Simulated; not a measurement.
# AlOs: from a guess to a relaxed structure

The task: take a trial cell of AlOs to zero force and stress.

Computed with an electronic-structure code (DFT PBE, scalar-relativistic, plane waves, PAW, unless a step's input says otherwise).

## Step 1: Starting point

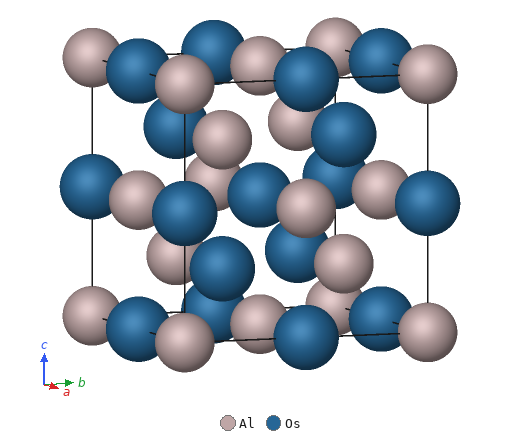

Start, viewed slightly off an axis; aluminium light grey, osmium blue. Atoms on the faces are drawn again on the opposite ones. The cell drawn here is the conventional one.

As a file:

```
CELL_PARAMETERS angstrom
0.00000 3.10532 3.10532
3.10532 0.00000 3.10532
3.10532 3.10532 0.00000
ATOMIC_POSITIONS crystal
Al 0.00000 0.00000 0.00000
Al 0.25000 0.25000 0.25000
Os 0.50000 0.50000 0.50000
Os 0.75000 0.75000 0.75000
```

The cell is invented: species swapped into a database cell of LiGa (Fd-3m, No. 227), with Al on the Li sites and Os on the Ga sites. Lengths come from tabulated atomic sizes and are only a guess.

## Step 2: The guess as it stands, on a coarse mesh

input.yaml

```yaml
crystal:
  lattice:
    - [0.0, 3.10532402, 3.10532402]
    - [3.10532402, 0.0, 3.10532402]
    - [3.10532402, 3.10532402, 0.0]
  atoms:
    - { symbol: Al, position: [0.0, 0.0, 0.0] }
    - { symbol: Al, position: [0.25, 0.25, 0.25] }
    - { symbol: Os, position: [0.5, 0.5, 0.5] }
    - { symbol: Os, position: [0.75, 0.75, 0.75] }
basis:
  ecutwfc: 420
kpoints:
  mp_grid: { grid: [6, 6, 6] }
hamiltonian:
  xc: pbe
scf:
  occupations: { method: gaussian, width: 0.1 }
  lower_state_search: "off"
output:
  forces: true
  stress: true
  eigenvalues: true
```

On the command line:

```console
$ dft run input.yaml --threads 1 --pin off --max-ram 2048MiB --backend cpu --events-out ev --progress --plain --runs-dir out
```

The program printed (excerpt; [...] marks lines left out):

```text
Warning: RAYON_NUM_THREADS=1 ignored (pool sized by the plan → 1); use --threads N
[...]
Pseudopotentials: kind: paw
Pseudopotential: Al, paw, valence charge 3, recommended cutoff 420 eV (normal), Al.paw
Pseudopotential: Os, paw, valence charge 16, recommended cutoff 420 eV (normal), Os.paw
Functional definition: PBE
[...]
Crystal: 4 atoms, lattice volume = 59.890 Å³
Basis set: ecut = 420 eV, 1211 PW (Γ), exchange–correlation on 60×60×60 points (8 copies of the dense FFT grid, shifted against one another)
Bands: 23, of which v1, the nominal top of the filled ones, is band 19 counted from 1 (18 counted from 0)
Symmetry: 48 space group operations
Space group: Fd-3m (ITA 227), of the structure as read, at distance tolerance 3.9e-5 Å
[...]
SCF converged after 6 iterations
Free energy (F): -23843.797021 eV
[...]
E sigma→0 (E₀):  -23843.787866 eV
Entropy (-TS):   -0.018311 eV (-4.578 meV/atom)
Fermi energy:    16.575038 eV
[...]
--- Forces (eV/Å), atoms counted from 1 ---
  atom   1  Al     0.00000000     0.00000000    -0.00000000
  atom   2  Al     0.00000000     0.00000000    -0.00000000
  atom   3  Os     0.00000000     0.00000000     0.00000000
  atom   4  Os    -0.00000000     0.00000000     0.00000000
[...]
--- Stress (GPa, compression-positive) ---
       -7.417544       0.000000      -0.000000
        0.000000      -7.417544      -0.000000
       -0.000000       0.000000      -7.417544
  P = ⅓ Tr σ = -7.4175 GPa (-74.175 kbar)
--- Band table (eV; the first three rows and the last of 16) ---
[... band rows left out ...]
[...]
```

Run time: 1.1 s. Hardware: 1 thread of Arm Neoverse V2, shared host; peak memory 0.3 GiB.

From the probe: pressure -7.4 GPa, largest force 0.00 eV/Å, gap on this mesh none (metal). A cheap, loose relaxation comes first.

## Step 3: Coarse relaxation

Edit input.yaml of step 2 so:

```diff
@@ -23 +23,6 @@
   eigenvalues: true
+relax:
+  adjacent_minimum: "off"
+  f_tol: 0.04
+  max_steps: 70
+  cell: { stress_tol: 0.4 }
```

On the command line:

```console
$ dft run input.yaml --threads 1 --pin off --max-ram 2048MiB --backend cpu --events-out ev --progress --plain --runs-dir out
```

The program printed:

```text
Warning: RAYON_NUM_THREADS=1 ignored (pool sized by the plan → 1); use --threads N
Engine: dft, aarch64-unknown-linux-gnu
[... 4 set-up lines as earlier in the session ...]
  parameter kappa = 0.804
  parameter beta = 0.06672455060314922
  exchange = pbe_x(kappa = kappa, mu = beta*pi^2/3)
  correlation = pbe_c(beta = beta)
Crystal: 4 atoms, lattice volume = 59.890 Å³
Basis set: ecut = 420 eV, 1211 PW (Γ), exchange–correlation on 60×60×60 points (8 copies of the dense FFT grid, shifted against one another)
Bands: 23, of which v1, the nominal top of the filled ones, is band 19 counted from 1 (18 counted from 0)
[... 2 set-up lines as earlier in the session ...]
k-points: 16 of 216
Non-local potential: Al, projectors of the file, l = 0: 2, l = 1: 2, l = 2: 1
Non-local potential: Os, projectors of the file, l = 0: 3, l = 1: 2, l = 2: 2, l = 3: 1
PAW form: soft (Blöchl's): semilocal exchange-correlation on the pseudo side does not see the compensation charge
PAW one-centre angular grid: Al, 110 points (default); XC on 64 Gauss nodes
PAW one-centre angular grid: Os, 590 points (default); XC on 64 Gauss nodes
Initial density: superposition of atomic densities (neutral atoms: chi_scale 0, normalization atom), corrected by the library's trained network
Initial wavefunctions: pseudopotential atomic-orbital guess
Functional: x = pbe(κ = 0.804, μ = 0.2195149727645171), c = pbe(β = 0.06672455060314922)
SCF iter   1: F=—  HF=-23843.798363 eV  |F-HF|=—  |Δ(HF+E_count)|=         —  Δρ=5.91e-3  dr2=1.34e-2  ethr=1.77e-3  ⟨swp⟩=5.1  Hψ=1519  notcnv=0
preconditioner: auto → Kerker (q_TF=auto, 2.529 Å⁻¹)  [metal: Δε(μ)=0.100 eV  Ē_g=5.547 eV  σ=0.100 eV  W_gap=0.44  n_scr=14 (ndim 8)  ℏωp=22.5 eV  f_vac=0.000  D(μ)=3.65/eV (n_scr^D=26)]
SCF iter   2: F=—  HF=-23843.797617 eV  |F-HF|=—  |Δ(HF+E_count)|=   7.47e-4  Δρ=3.45e-3  dr2=4.43e-3  ethr=3.53e-5  ⟨swp⟩=1.2  Hψ=500  notcnv=0
SCF iter   3: F=—  HF=-23843.797017 eV  |F-HF|=—  |Δ(HF+E_count)|=   6.00e-4  Δρ=3.67e-4  dr2=5.12e-5  ethr=1.17e-5  ⟨swp⟩=2.0  Hψ=513  notcnv=0
SCF iter   4: F=—  HF=-23843.797021 eV  |F-HF|=—  |Δ(HF+E_count)|=   4.66e-6  Δρ=7.26e-5  dr2=1.28e-6  ethr=1.35e-7  ⟨swp⟩=1.4  Hψ=425  notcnv=0
iter 5 did not close the SCF: its close was put off for the readings that it lacked (scf_convergence_deferred on its scf_iter line)
SCF iter   5: F=-23843.797021 eV  HF=-23843.797021 eV  |F-HF|=6.69e-9  |Δ(HF+E_count)|=   2.51e-7  Δρ=7.35e-6  dr2=2.30e-8  ethr=3.36e-9  ⟨swp⟩=2.3  Hψ=570  notcnv=0
SCF iter   6: F=-23843.797021 eV  HF=-23843.797021 eV  |F-HF|=4.98e-10  |Δ(HF+E_count)|=   3.27e-9  Δρ=1.08e-6  dr2=8.46e-10  ethr=6.06e-11  ⟨swp⟩=2.6  Hψ=1254  notcnv=0
SCF 1 converged in 6 iterations: F = -23843.797021 eV  dr2 = 8.46e-10
relax step   1: F+E_penalty+E_count = -23843.79702146 eV  Δ(F+E_penalty+E_count) = +0.000e0 eV  max|allowed force component| = 5.898e-17 eV/Å  Δτ_max = 0.0000 Å  P = -7.418 GPa  Ω = 59.890 Å³  (6 SCF iters, dr2 threshold 1.00e-7 eV, accepted)
Crystal: 4 atoms, lattice volume = 55.551 Å³
Basis set: ecut = 420 eV, 1067 PW (Γ), exchange–correlation on 60×60×60 points (8 copies of the dense FFT grid, shifted against one another)
Initial density: handed on by an earlier stage of this run
Initial wavefunctions: those handed on with the density
iter 1 solved again at ethr=1.85e-5 eV; its pass at ethr=3.10e-3 eV (dr2=7.02e-3 eV) is discarded
SCF iter   1: F=—  HF=-23843.791780 eV  |F-HF|=—  |Δ(HF+E_count)|=         —  Δρ=3.60e-3  dr2=7.19e-3  ethr=1.85e-5  ⟨swp⟩=1.0  Hψ=1844  notcnv=0
preconditioner: auto → none  [insulator: Δε(μ)=0.135 eV  Ē_g=6.050 eV  σ=0.100 eV  W_gap=0.55  n_scr=14 (ndim 8)  ℏωp=23.4 eV  f_vac=0.000  D(μ)=3.54/eV (n_scr^D=26)  ε∞_Penn≈15.9]
SCF iter   2: F=—  HF=-23843.788869 eV  |F-HF|=—  |Δ(HF+E_count)|=   2.91e-3  Δρ=1.29e-3  dr2=4.75e-4  ethr=1.85e-5  ⟨swp⟩=2.0  Hψ=497  notcnv=0
SCF iter   3: F=—  HF=-23843.788458 eV  |F-HF|=—  |Δ(HF+E_count)|=   4.12e-4  Δρ=2.94e-4  dr2=3.29e-5  ethr=1.25e-6  ⟨swp⟩=1.8  Hψ=444  notcnv=0
SCF iter   4: F=—  HF=-23843.788464 eV  |F-HF|=—  |Δ(HF+E_count)|=   6.74e-6  Δρ=1.80e-5  dr2=4.37e-8  ethr=8.65e-8  ⟨swp⟩=2.0  Hψ=505  notcnv=0
iter 5 did not close the SCF: its close was put off for the readings that it lacked (scf_convergence_deferred on its scf_iter line)
SCF iter   5: F=-23843.788464 eV  HF=-23843.788464 eV  |F-HF|=1.29e-9  |Δ(HF+E_count)|=   4.67e-8  Δρ=3.68e-6  dr2=3.03e-9  ethr=1.15e-10  ⟨swp⟩=2.2  Hψ=651  notcnv=0
SCF iter   6: F=-23843.788464 eV  HF=-23843.788464 eV  |F-HF|=1.82e-11  |Δ(HF+E_count)|=  1.56e-10  Δρ=2.66e-7  dr2=1.39e-11  ethr=7.97e-12  ⟨swp⟩=1.0  Hψ=1103  notcnv=0
SCF 2 converged in 6 iterations: F = -23843.788464 eV  dr2 = 1.39e-11
relax step   2: F+E_penalty+E_count = -23843.78846444 eV  Δ(F+E_penalty+E_count) = +8.557e-3 eV  max|allowed force component| = 1.214e-16 eV/Å  Δτ_max = 0.0000 Å  P = +9.342 GPa  Ω = 55.551 Å³  energy of the carried Pulay correction = +1.934e-3 eV  (6 SCF iters, dr2 threshold 4.00e-7 eV, rejected (line search))
Crystal: 4 atoms, lattice volume = 57.888 Å³
Basis set: ecut = 420 eV, 1139 PW (Γ), exchange–correlation on 60×60×60 points (8 copies of the dense FFT grid, shifted against one another)
iter 1 solved again at ethr=5.94e-6 eV; its pass at ethr=3.10e-3 eV (dr2=2.26e-3 eV) is discarded
SCF iter   1: F=—  HF=-23843.849983 eV  |F-HF|=—  |Δ(HF+E_count)|=         —  Δρ=1.98e-3  dr2=2.30e-3  ethr=5.94e-6  ⟨swp⟩=1.0  Hψ=1840  notcnv=0
preconditioner: auto → none  [insulator: Δε(μ)=0.125 eV  Ē_g=5.769 eV  σ=0.100 eV  W_gap=0.50  n_scr=14 (ndim 8)  ℏωp=22.9 eV  f_vac=0.000  D(μ)=3.55/eV (n_scr^D=26)  ε∞_Penn≈16.7]
SCF iter   2: F=—  HF=-23843.849086 eV  |F-HF|=—  |Δ(HF+E_count)|=   8.97e-4  Δρ=7.24e-4  dr2=1.63e-4  ethr=5.94e-6  ⟨swp⟩=2.0  Hψ=494  notcnv=0
SCF iter   3: F=—  HF=-23843.848956 eV  |F-HF|=—  |Δ(HF+E_count)|=   1.31e-4  Δρ=1.59e-4  dr2=1.09e-5  ethr=4.28e-7  ⟨swp⟩=1.7  Hψ=436  notcnv=0
SCF iter   4: F=—  HF=-23843.848950 eV  |F-HF|=—  |Δ(HF+E_count)|=   5.33e-6  Δρ=1.10e-5  dr2=1.93e-8  ethr=2.88e-8  ⟨swp⟩=2.0  Hψ=509  notcnv=0
SCF iter   5: F=—  HF=-23843.848952 eV  |F-HF|=—  |Δ(HF+E_count)|=   2.03e-6  Δρ=2.35e-6  dr2=1.31e-9  ethr=5.08e-11  ⟨swp⟩=2.2  Hψ=659  notcnv=0
SCF iter   6: F=-23843.848952 eV  HF=-23843.848952 eV  |F-HF|=2.91e-11  |Δ(HF+E_count)|=  3.64e-11  Δρ=1.34e-7  dr2=6.40e-12  ethr=3.44e-12  ⟨swp⟩=1.3  Hψ=1134  notcnv=0
SCF 3 converged in 6 iterations: F = -23843.848952 eV  dr2 = 6.40e-12
relax step   3: F+E_penalty+E_count = -23843.84895222 eV  Δ(F+E_penalty+E_count) = -5.193e-2 eV  max|allowed force component| = 3.192e-16 eV/Å  Δτ_max = 0.0000 Å  P = -0.540 GPa  Ω = 57.888 Å³  energy of the carried Pulay correction = +8.742e-4 eV  (6 SCF iters, accepted)
Crystal: 4 atoms, lattice volume = 57.747 Å³
iter 1 solved again at ethr=2.24e-8 eV; its pass at ethr=3.10e-3 eV (dr2=8.53e-6 eV) is discarded
SCF iter   1: F=—  HF=-23843.849249 eV  |F-HF|=—  |Δ(HF+E_count)|=         —  Δρ=1.17e-4  dr2=8.27e-6  ethr=2.24e-8  ⟨swp⟩=2.0  Hψ=1800  notcnv=0
preconditioner: auto → none  [insulator: Δε(μ)=0.126 eV  Ē_g=5.788 eV  σ=0.100 eV  W_gap=0.51  n_scr=14 (ndim 8)  ℏωp=22.9 eV  f_vac=0.000  D(μ)=3.57/eV (n_scr^D=26)  ε∞_Penn≈16.7]
SCF iter   2: F=—  HF=-23843.849255 eV  |F-HF|=—  |Δ(HF+E_count)|=   6.17e-6  Δρ=4.21e-5  dr2=5.38e-7  ethr=2.18e-8  ⟨swp⟩=2.1  Hψ=500  notcnv=0
iter 3 did not close the SCF: its close was put off for the readings that it lacked (scf_convergence_deferred on its scf_iter line)
SCF iter   3: F=-23843.849255 eV  HF=-23843.849255 eV  |F-HF|=3.49e-8  |Δ(HF+E_count)|=   4.36e-7  Δρ=9.82e-6  dr2=4.19e-8  ethr=1.42e-9  ⟨swp⟩=1.8  Hψ=473  notcnv=0
iter 4 did not close the SCF: its close was put off for the readings that it lacked (scf_convergence_deferred on its scf_iter line)
SCF iter   4: F=-23843.849255 eV  HF=-23843.849255 eV  |F-HF|=2.91e-11  |Δ(HF+E_count)|=   2.10e-8  Δρ=6.67e-7  dr2=7.45e-11  ethr=1.10e-10  ⟨swp⟩=2.0  Hψ=507  notcnv=0
iter 5 did not close the SCF: its close was put off for the readings that it lacked (scf_convergence_deferred on its scf_iter line)
SCF iter   5: F=-23843.849255 eV  HF=-23843.849255 eV  |F-HF|=0.00e0  |Δ(HF+E_count)|=  4.37e-11  Δρ=1.47e-7  dr2=4.76e-12  ethr=1.00e-12  ⟨swp⟩=1.4  Hψ=383  notcnv=0
SCF iter   6: F=-23843.849255 eV  HF=-23843.849255 eV  |F-HF|=0.00e0  |Δ(HF+E_count)|=    0.00e0  Δρ=6.98e-9  dr2=1.61e-14  ethr=1.00e-12  ⟨swp⟩=1.0  Hψ=800  notcnv=0
SCF 4 converged in 6 iterations: F = -23843.849255 eV  dr2 = 1.61e-14
relax step   4: F+E_penalty+E_count = -23843.84925455 eV  Δ(F+E_penalty+E_count) = -3.023e-4 eV  max|allowed force component| = 2.186e-16 eV/Å  Δτ_max = 0.0000 Å  P = -0.004 GPa  Ω = 57.747 Å³  energy of the carried Pulay correction = +9.369e-4 eV  (6 SCF iters, dr2 threshold 4.00e-7 eV, accepted)
Initial wavefunctions: pseudopotential atomic-orbital guess (no wavefunctions were taken with the density)
iter 1 solved again at ethr=2.31e-8 eV; its pass at ethr=3.10e-3 eV (dr2=8.79e-6 eV) is discarded
SCF iter   1: F=—  HF=-23843.848367 eV  |F-HF|=—  |Δ(HF+E_count)|=         —  Δρ=7.88e-5  dr2=5.48e-7  ethr=2.31e-8  ⟨swp⟩=3.0  Hψ=2537  notcnv=0
preconditioner: auto → none  [insulator: Δε(μ)=0.126 eV  Ē_g=5.787 eV  σ=0.100 eV  W_gap=0.51  n_scr=14 (ndim 8)  ℏωp=22.9 eV  f_vac=0.000  D(μ)=3.57/eV (n_scr^D=26)  ε∞_Penn≈16.7]
SCF iter   2: F=—  HF=-23843.848375 eV  |F-HF|=—  |Δ(HF+E_count)|=   7.68e-6  Δρ=3.76e-5  dr2=1.09e-7  ethr=1.44e-9  ⟨swp⟩=2.2  Hψ=666  notcnv=0
SCF iter   3: F=—  HF=-23843.848375 eV  |F-HF|=—  |Δ(HF+E_count)|=   6.32e-8  Δρ=3.84e-6  dr2=4.50e-9  ethr=2.87e-10  ⟨swp⟩=2.9  Hψ=666  notcnv=0
iter 4 did not close the SCF: its close was put off for the readings that it lacked (scf_convergence_deferred on its scf_iter line)
SCF iter   4: F=-23843.848375 eV  HF=-23843.848375 eV  |F-HF|=8.73e-11  |Δ(HF+E_count)|=  6.95e-10  Δρ=9.49e-7  dr2=1.37e-10  ethr=1.18e-11  ⟨swp⟩=2.4  Hψ=582  notcnv=0
iter 5 did not close the SCF: its close was put off for the readings that it lacked (scf_convergence_deferred on its scf_iter line)
SCF iter   5: F=-23843.848375 eV  HF=-23843.848375 eV  |F-HF|=1.09e-11  |Δ(HF+E_count)|=  9.46e-11  Δρ=4.11e-8  dr2=5.89e-13  ethr=1.00e-12  ⟨swp⟩=1.0  Hψ=368  notcnv=0
SCF iter   6: F=-23843.848375 eV  HF=-23843.848375 eV  |F-HF|=1.46e-11  |Δ(HF+E_count)|=  1.09e-11  Δρ=4.63e-9  dr2=6.31e-15  ethr=1.00e-12  ⟨swp⟩=1.0  Hψ=800  notcnv=0
SCF 5 converged in 6 iterations: F = -23843.848375 eV  dr2 = 6.31e-15
relax step   5: F+E_penalty+E_count = -23843.84837477 eV  Δ(F+E_penalty+E_count) = +8.798e-4 eV  max|allowed force component| = 1.966e-16 eV/Å  Δτ_max = 0.0000 Å  P = -0.005 GPa  Ω = 57.747 Å³  stress off target by 5.38e-3 GPa  SCF on the basis re-selected at this cell (its energy is not comparable with the rows above)  (6 SCF iters)
basis re-selected at this cell: Δ(F+E_penalty+E_count) = +8.798e-4 eV, ΔP = -0.002 GPa vs the last step (what re-selecting the basis moved, of the pressure what is left beyond the Pulay correction that the steps carried, after the strain that the cell walked since its last selection, with what the two solves' SCF thresholds leave and, on support functions, any second-order correction that the steps lacked; it is no measure of the basis error at this ecutwfc). This SCF's stress stands 5.38e-3 GPa from its target on what of the cell is left free (relax.cell.stress_tol is 4.00e-1 GPa) and its largest allowed force component is 1.97e-16 eV/Å (relax.f_tol is 4.00e-2 eV/Å): within both
SCF converged after 6 iterations
Free energy (F): -23843.848375 eV
Harris-Foulkes:  -23843.848375 eV  (|F-HF|=1.46e-11)
Internal energy: -23843.830540 eV  (E = F + TS)
E sigma→0 (E₀):  -23843.839457 eV
Entropy (-TS):   -0.017835 eV (-4.459 meV/atom)
Fermi energy:    17.350592 eV
--- Per-component energies (eV) ---
  E_band       = -326.612664
  E_kinetic    = 1176.452042
  E_local      = -2909.491799  (includes V_loc(G=0)·N_el)
  E_nonlocal   = 16.143292
  E_hartree    = 1222.757069
  E_xc         = -614.492354
  E_vxc        = -628.087436  (∫ρ·V_xc dr)
  E_paw        = -18958.858126  (= ΣΔE_a)
  E_vpaw       = -427.142774  (= ΣTr[D̂ρ^β])
  E_aug_tail   = -0.000129  (compensation charges beyond the density's cutoff)
  E_ewald      = -3776.340536
  E_smearing   = -0.017835  (= −TS)
  E_closure    = 0.000000  (closes the sum)
  Σ components = -23843.848375   (vs F -23843.848375, Δ=0.00e0)
--- Forces (eV/Å), atoms counted from 1 ---
  atom   1  Al     0.00000000     0.00000000     0.00000000
  atom   2  Al    -0.00000000    -0.00000000    -0.00000000
  atom   3  Os    -0.00000000    -0.00000000    -0.00000000
  atom   4  Os     0.00000000     0.00000000     0.00000000
  max |Σ_I F_I| component: 6.94e-17 eV/Å
--- Stress (GPa, compression-positive) ---
       -0.005378       0.000000       0.000000
        0.000000      -0.005378       0.000000
        0.000000       0.000000      -0.005378
  P = ⅓ Tr σ = -0.0054 GPa (-0.054 kbar)
--- Band table (eV; the first three rows and the last of 16) ---
  k-point 0: bands = ["-68.9685", "-68.8836", "-28.5725", "-28.5725", "-28.5725", "-28.2185", "-28.2185", "-28.2185", "5.7529", "12.5860", "12.5860", "12.7343", "12.7343", "12.7343", "13.9441", "13.9441", "13.9441", "17.9626", "17.9626", "19.6323", "19.7256", "19.7256", "19.7256"]
  k-point 1: bands = ["-68.9643", "-68.8878", "-28.5822", "-28.5822", "-28.5694", "-28.2231", "-28.2086", "-28.2086", "6.1495", "12.1217", "12.1217", "12.4585", "13.1169", "13.3753", "13.3753", "13.9697", "13.9697", "17.8646", "17.8646", "19.1188", "19.9944", "19.9944", "20.3597"]
  k-point 2: bands = ["-68.9542", "-68.8980", "-28.6002", "-28.6002", "-28.5631", "-28.2324", "-28.1904", "-28.1904", "7.2639", "10.7874", "11.9025", "11.9025", "12.9732", "13.3495", "13.3495", "14.8248", "14.8248", "17.4129", "17.4486", "17.4486", "19.2590", "20.5484", "20.5484"]
  k-point 15: bands = ["-68.9261", "-68.9261", "-28.6454", "-28.6454", "-28.3985", "-28.3985", "-28.1459", "-28.1459", "9.5825", "9.5825", "11.4884", "11.4884", "13.2079", "13.2079", "14.0906", "14.0906", "15.7715", "15.7715", "16.8098", "16.8098", "17.3621", "17.3621", "21.7603"]
--- Relaxed structure (4 steps of the walk, 3 accepted, 1 SCFs on fresh bases) ---
  F+E_penalty+E_count = -23843.84837477 eV   max|allowed force component| = 1.966e-16 eV/Å   (the final SCF, on the basis selected at the relaxed cell)
  cell:  # Å, volume = 57.7474 Å³
    - [-4.139989973383102e-35, 3.067850168878761, 3.067850168878761]
    - [3.067850168878761, 6.050754485718949e-35, 3.067850168878761]
    - [3.067850168878761, 3.067850168878761, 5.09537203289559e-35]
  atoms:
    - { symbol: Al, position: [2.23087188204148e-35, -2.2954763166345364e-35, -2.48525184325164e-35] }
    - { symbol: Al, position: [0.25, 0.25, 0.25] }
    - { symbol: Os, position: [0.5, 0.5, 0.5] }
    - { symbol: Os, position: [0.75, 0.75, 0.75] }
```

It took 5.6 s on 1 thread of Arm Neoverse V2, shared host; peak memory 0.32 GiB.

The steps of the relaxation:

```csv
step,E - E(step 1) (eV/cell),largest force component (eV/Å),pressure (GPa),volume (Å³)
1,0.0000,0.0000,-7.42,59.89
2,0.0086,0.0000,9.34,55.55
3,-0.0519,0.0000,-0.54,57.89
4,-0.0522,0.0000,0.00,57.75
5,-0.0514,0.0000,-0.01,57.75
```

Step 1 is the start. Step 5 repeats the geometry before it on a plane-wave basis chosen anew for that cell, so its energy need not be comparable with the rows above. Step 2 was tried and not accepted.

Lengths and angles in the start's conventional setting:

|  | before | after | change |
| --- | --- | --- | --- |
| a (Å) | 6.211 | 6.136 | -1.2 % |
| b (Å) | 6.211 | 6.136 | -1.2 % |
| c (Å) | 6.211 | 6.136 | -1.2 % |
| volume (Å³/atom) | 14.97 | 14.44 | -3.6 % |
| shortest distance (Å) | 2.689 | 2.657 | -1.2 % |
| space group (0.01 Å) | Fd-3m | Fd-3m | same |

Forces and stress were held to the start's 48 operations: a distortion of lower symmetry was not tested.

## Step 4: Spin check on a coarse mesh

input.yaml

```yaml
crystal:
  lattice:
    - [0.0, 3.0678501689, 3.0678501689]
    - [3.0678501689, 0.0, 3.0678501689]
    - [3.0678501689, 3.0678501689, 0.0]
  atoms:
    - { symbol: Al, position: [0.5, 0.5, 0.5] }
    - { symbol: Al, position: [0.75, 0.75, 0.75] }
    - { symbol: Os, position: [0.0, 0.0, 0.0], spin: 1.0 }
    - { symbol: Os, position: [0.25, 0.25, 0.25], spin: 1.0 }
basis:
  ecutwfc: 420
kpoints:
  mp_grid: { grid: [6, 6, 6] }
hamiltonian:
  xc: pbe
scf:
  occupations: { method: gaussian, width: 0.1 }
  lower_state_search: "off"
output:
  forces: true
  stress: true
  eigenvalues: true
  populations: true
magnetization:
  spin_polarized: true
```

On the command line:

```console
$ dft run input.yaml --threads 1 --pin off --max-ram 2048MiB --backend cpu --events-out ev --progress --plain --runs-dir out
```

The program printed (excerpt; [...] marks lines left out):

```text
[...]
SCF converged after 16 iterations
Magnetization: 0.0000 μB (19.0000 up, 19.0000 down)
Absolute magnetization: 0.0000 μB (∫|ρ↑−ρ↓|, with the PAW one-centre terms)
Spin contamination: 0.0000 ħ² per cell (⟨S²⟩ above its minimum at these occupations)
[...]
        0.000000      -0.005380      -0.000000
        0.000000      -0.000000      -0.005380
  P = ⅓ Tr σ = -0.0054 GPa (-0.054 kbar)
--- Band table (eV; the first three rows and the last of 32) ---
[... band rows left out ...]
[...]
--- Löwdin populations: 4 sites ---
  site symbol       q [e]    m [muB]
     0     Al      3.1341     0.0000
     1     Al      3.1341     0.0000
     2     Os     15.7020     0.0000
     3     Os     15.7020     0.0000
  spilling = 0.008627 (of n_electrons = 38.000000)
```

Run time: 4.4 s. Hardware: 1 thread of Arm Neoverse V2, shared host; peak memory 0.31 GiB.

By site:

| atom | Löwdin electrons |
| --- | --- |
| Al1 | 3.13 |
| Al2 | 3.13 |
| Os3 | 15.70 |
| Os4 | 15.70 |

The Löwdin counts miss 0.33 of the 38 electrons, which the atomic orbitals do not span, so they are no charges.

The same cell is solved with trial moments on Os. The largest site moment that stays is 0.00 μB and the cell's total 0.00 μB. The workflow keeps spin only above 0.25 μB on a site, so the next run goes without spin.

[end of part 1 of 2]
